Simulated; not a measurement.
# GaH2 (doublet): a spread of methods, bases and active spaces at distance Ga1–H2 = 1.303 Å

What do other methods, bases and active spaces give for GaH2 (doublet) at this geometry, and how long do they take?

The runs use an electronic-structure code, Gaussian basis; the settings change from run to run.

## (1) The geometry

The geometry derives from a PBE0/def2-TZVP stationary point (not a proven minimum). One bond is set to the value named and the two fragments are kept rigid. No spin-orbit coupling is included. The filled d shell of Ga may be among the frozen orbitals whatever the setting's name suggests; the logs give the count.

3 atoms, charge 0, spin multiplicity 2.

Atoms are counted from 1 here; the program's logs count them from 0.

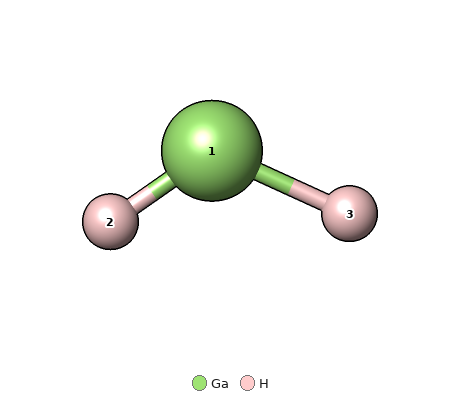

The structure; gallium green, hydrogen pink; atoms are numbered from 1 in the order of the file.

## (2) BCCD on UHF/6-31G

Contents of in.yaml:

```yaml
crystal:
  periodic: [false, false, false]
  atoms:
    - {symbol: Ga, position_ang: [0.000000, -0.020204, -0.003541]}
    - {symbol: H, position_ang: [0.000000, 0.626712, -1.134607]}
    - {symbol: H, position_ang: [0.000000, 0.770870, 1.379571]}
basis:
  gaussian: {orbitals: 6-31G, point_charges: [{charge: -1.00, position_ang: [3.376, 0.254, 0.942]}]}
magnetization: {spin_polarized: true, initial_magnetization: 1}
correlation: {method: bccd, electrons: outside_noble_gas, diis_vectors: 12}
output: {forces: true}
```

Started as:

```sh
$ dft run in.yaml --threads 1 --pin off --events-out ev --progress --plain --max-ram 2393MiB
```

What it wrote, cut to the lines that bear on the results:

```text
Functional definition: HF
  name "HF"
  cite "Fock, Z. Phys. 61, 126 (1930) doi:10.1007/BF01340294"
  parent pbe
[...]
318 factors; integrals over basis functions are off by at most 7.3e-4 eV
[...]
mean field -52354.89028086 eV, -1924.0067304024 hartree, gradient 8.5e-6 eV, S^2 0.750898; 1 other end points of the search recorded, 0 dependent functions left out
determinant -52354.89028086 eV, -1924.0067304024 hartree, with singles and doubles -52356.04250476 eV, -1924.0490738496 hartree
determinant -52352.70018146 eV, -1923.9262457339 hartree, with singles and doubles -52354.05532522 eV, -1923.9760463488 hartree
14 core orbitals not correlated: weight in the atoms' cores, before any rotation towards them, 0.991 or more for the frozen orbitals, at most 0.005 for the correlated occupied ones
reference -52354.89028086 eV, -1924.0067304024 hartree; 3, 2 occupied and 16, 17 virtual orbitals, 318 factors
second order -0.81964621 eV of doubles, -0.00000000 eV of singles
cycle   1  -1.15400550 eV  change   -5.1e-2 eV  update   1.2e-2
[...]
cycle  10  -1.15973502 eV  change   -9.8e-8 eV  update   7.6e-7
[...]
Total energy: -52356.05001588 eV, -1924.0493498783 hartree
Atom 0 at     0.000000    -0.020204    -0.003541 Å, force     0.566588    -3.480144     6.424177 eV/Å
Atom 1 at     0.000000     0.626712    -1.134607 Å, force     0.032856     3.532645    -6.519329 eV/Å
Atom 2 at     0.000000     0.770870     1.379571 Å, force    -0.236412     0.026086     0.304693 eV/Å
Dipole moment:     0.227131     0.016034    -0.045025 e Å
```

Wall time 0.75 s (1 thread of AMD EPYC 9R45, shared host).

From the report: ⟨S²⟩ of the determinant 0.751 (pure doublet: 0.75); correlation -1.1597 eV; largest double amplitude 0.04.

## (3) NEVPT2(3,4)/def2-mTZVP

Contents of in.yaml:

```yaml
crystal:
  periodic: [false, false, false]
  atoms:
    - {symbol: Ga, position_ang: [0.000000, -0.020204, -0.003541]}
    - {symbol: H, position_ang: [0.000000, 0.626712, -1.134607]}
    - {symbol: H, position_ang: [0.000000, 0.770870, 1.379571]}
basis:
  gaussian: {orbitals: def2-mTZVP}
magnetization: {spin_polarized: false, initial_magnetization: 1}
correlation: {method: sc_nevpt2, electrons: outside_noble_gas, active_space: {window: {electrons: 3, orbitals: 4}}}
```

Launched as before.

What it wrote, cut to the lines that bear on the results:

```text
Functional definition: HF
  name "HF"
  cite "Fock, Z. Phys. 61, 126 (1930) doi:10.1007/BF01340294"
  parent pbe
[...]
403 factors; integrals over basis functions are off by at most 5.9e-4 eV
[...]
mean field -52363.47656640 eV, -1924.3222705761 hartree, gradient 2.7e-6 eV, S^2 0.750000; 0 other end points of the search recorded, 0 dependent functions left out
reference -52363.47656640 eV, -1924.3222705761 hartree; 17, 16 occupied and 25, 26 virtual orbitals, 403 factors
state -52363.97031677 eV, -1924.3404155676 hartree
state -52363.97031677 eV, -1924.3404155676 hartree; corrected -52364.78807754 eV, -1924.3704677214 hartree
state -52363.94859234 eV, -1924.3396172095 hartree
state -52363.94859234 eV, -1924.3396172095 hartree; corrected -52364.78594073 eV, -1924.3703891950 hartree
state -52363.97031677 eV, -1924.3404155676 hartree; corrected -52364.78807754 eV, -1924.3704677214 hartree
Total energy: -52364.78807754 eV, -1924.3704677214 hartree
```

Wall time 0.9 s (1 thread of AMD EPYC 9R45, shared host).

From the report: 24 determinants; active occupations 1.97, 1.00, 0.02, 0.01.

## (4) BCCD on UHF/def2-mTZVP

Contents of in.yaml:

```yaml
crystal:
  periodic: [false, false, false]
  atoms:
    - {symbol: Ga, position_ang: [0.000000, -0.020204, -0.003541]}
    - {symbol: H, position_ang: [0.000000, 0.626712, -1.134607]}
    - {symbol: H, position_ang: [0.000000, 0.770870, 1.379571]}
basis:
  gaussian: {orbitals: def2-mTZVP}
magnetization: {spin_polarized: true, initial_magnetization: 1}
correlation: {method: bccd, electrons: outside_noble_gas}
scf: {lower_state_search: light}
```

Same command.

What it wrote, cut to the lines that bear on the results:

```text
Functional definition: HF
  name "HF"
  cite "Fock, Z. Phys. 61, 126 (1930) doi:10.1007/BF01340294"
  parent pbe
[...]
403 factors; integrals over basis functions are off by at most 5.9e-4 eV
[...]
mean field -52363.50591093 eV, -1924.3233489675 hartree, gradient 8.9e-7 eV, S^2 0.752679; 1 other end points of the search recorded, 0 dependent functions left out
determinant -52363.50591093 eV, -1924.3233489675 hartree, with singles and doubles -52365.09941409 eV, -1924.3819091288 hartree
determinant -52361.72899791 eV, -1924.2580486184 hartree, with singles and doubles -52363.57334747 eV, -1924.3258272147 hartree
14 core orbitals not correlated: weight in the atoms' cores, before any rotation towards them, 0.996 or more for the frozen orbitals, at most 0.003 for the correlated occupied ones
reference -52363.50591093 eV, -1924.3233489675 hartree; 3, 2 occupied and 25, 26 virtual orbitals, 403 factors
second order -1.18254177 eV of doubles, -0.00000000 eV of singles
cycle   1  -1.58615182 eV  change   -9.3e-2 eV  update   1.7e-2
[...]
cycle   9  -1.59942263 eV  change    2.6e-6 eV  update   4.6e-6
Total energy: -52365.10533356 eV, -1924.3821266650 hartree
```

Run time: 0.63 s. Hardware: 1 thread of AMD EPYC 9R45, shared host.

From the report: ⟨S²⟩ of the determinant 0.753 (pure doublet: 0.75); correlation -1.5994 eV; largest double amplitude 0.04.

## (5) MP2 on ROHF/aug-cc-pVDZ

Contents of in.yaml:

```yaml
crystal:
  periodic: [false, false, false]
  atoms:
    - {symbol: Ga, position_ang: [0.000000, -0.020204, -0.003541]}
    - {symbol: H, position_ang: [0.000000, 0.626712, -1.134607]}
    - {symbol: H, position_ang: [0.000000, 0.770870, 1.379571]}
basis:
  gaussian: {orbitals: aug-cc-pVDZ}
magnetization: {spin_polarized: false, initial_magnetization: 1}
correlation: {method: mp2, electrons: valence}
output: {forces: true}
```

Launched as before.

What it wrote, cut to the lines that bear on the results:

```text
Functional definition: HF
  name "HF"
  cite "Fock, Z. Phys. 61, 126 (1930) doi:10.1007/BF01340294"
  parent pbe
[...]
576 factors; integrals over basis functions are off by at most 4.5e-4 eV
[...]
mean field -52362.72860111 eV, -1924.2947833586 hartree, gradient 2.7e-6 eV, S^2 0.750000; 0 other end points of the search recorded, 0 dependent functions left out
[...]
9 core orbitals not correlated: weight in the atoms' cores, before any rotation towards them, 1.000 or more for the frozen orbitals, at most 0.000 for the correlated occupied ones
reference -52362.72860111 eV, -1924.2947833586 hartree; 8, 7 occupied and 37, 38 virtual orbitals, 576 factors
second order -2.24217244 eV of doubles, -0.02036768 eV of singles
[...]
Total energy: -52364.99114122 eV, -1924.3779301741 hartree
Atom 0 at     0.000000    -0.020204    -0.003541 Å, force     0.000000    -3.131543     6.141352 eV/Å
Atom 1 at     0.000000     0.626712    -1.134607 Å, force    -0.000000     3.310259    -6.013912 eV/Å
Atom 2 at     0.000000     0.770870     1.379571 Å, force    -0.000000    -0.178717    -0.127440 eV/Å
Dipole moment:     0.000000     0.004834    -0.117298 e Å
```

Wall time 1.1 s (1 thread of AMD EPYC 9R45, shared host).

## (6) CCSDT(Q)/B on UHF/6-31G

Contents of in.yaml:

```yaml
crystal:
  periodic: [false, false, false]
  atoms:
    - {symbol: Ga, position_ang: [0.000000, -0.020204, -0.003541]}
    - {symbol: H, position_ang: [0.000000, 0.626712, -1.134607]}
    - {symbol: H, position_ang: [0.000000, 0.770870, 1.379571]}
basis:
  gaussian: {orbitals: 6-31G}
magnetization: {spin_polarized: true, initial_magnetization: 1}
correlation: {method: ccsdt_q_b, electrons: valence}
scf: {lower_state_search: light}
output: {forces: true}
```

Same command.

What it wrote, cut to the lines that bear on the results:

```text
Functional definition: HF
  name "HF"
  cite "Fock, Z. Phys. 61, 126 (1930) doi:10.1007/BF01340294"
  parent pbe
[...]
533 factors; integrals over basis functions are off by at most 1.4e-7 eV
[...]
mean field -52354.45028954 eV, -1923.9905610195 hartree, gradient 9.2e-6 eV, S^2 0.750934; 1 other end points of the search recorded, 0 dependent functions left out
determinant -52354.45028954 eV, -1923.9905610195 hartree, with singles and doubles -52359.84824316 eV, -1924.1889321563 hartree
determinant -52352.77010713 eV, -1923.9288154549 hartree, with singles and doubles -52358.34830231 eV, -1924.1338103466 hartree
9 core orbitals not correlated: weight in the atoms' cores, before any rotation towards them, 1.000 or more for the frozen orbitals, at most 0.000 for the correlated occupied ones
reference -52354.45028954 eV, -1923.9905610195 hartree; 8, 7 occupied and 16, 17 virtual orbitals, 533 factors
second order -5.50953168 eV of doubles, -0.00000000 eV of singles
cycle   1  -5.15994108 eV  change    3.5e-1 eV  update   5.8e-2
[...]
cycle  15  -5.47201090 eV  change   -7.1e-8 eV  update   5.0e-7
perturbative correction 0.00188856 eV, 0.0000694034 hartree
[...]
Total energy: -52359.92041188 eV, -1924.1915843077 hartree
Atom 0 at     0.000000    -0.020204    -0.003541 Å, force     0.000000    -3.405762     5.938622 eV/Å
Atom 1 at     0.000000     0.626712    -1.134607 Å, force    -0.000000     3.386847    -6.196705 eV/Å
Atom 2 at     0.000000     0.770870     1.379571 Å, force    -0.000000     0.018916     0.258083 eV/Å
Dipole moment:    -0.000000     0.009883    -0.112933 e Å
```

It took 64 s on 1 thread of AMD EPYC 9R45, shared host; peak memory 1.1 GiB.

From the report: ⟨S²⟩ of the determinant 0.751 (pure doublet: 0.75); correlation -5.4701 eV; T1 0.009; largest double amplitude 0.04.

## (7) All runs side by side

```csv
level,correlated,functions,energy (eV),time
BCCD on UHF/6-31G (beside a point charge),outside noble gas,33,-52356.0500,0.75 s
"NEVPT2(3,4)/def2-mTZVP",outside noble gas,42,-52364.7881,0.9 s
BCCD on UHF/def2-mTZVP,outside noble gas,42,-52365.1053,0.63 s
MP2 on ROHF/aug-cc-pVDZ,valence,54,-52364.9911,1.1 s
CCSDT(Q)/B on UHF/6-31G,valence,33,-52359.9204,64 s
```

## (8) Summary of results

```
quantity                           value
    runs                               5
quickest  BCCD on UHF/def2-mTZVP, 0.63 s
 slowest   CCSDT(Q)/B on UHF/6-31G, 64 s
```

In words: Total energies in different bases, with other cores or another treatment of relativity can't be set against each other. CCSDT(Q)/B on UHF/6-31G took 102 times as long as BCCD on UHF/def2-mTZVP; the jobs differ in more than the method.
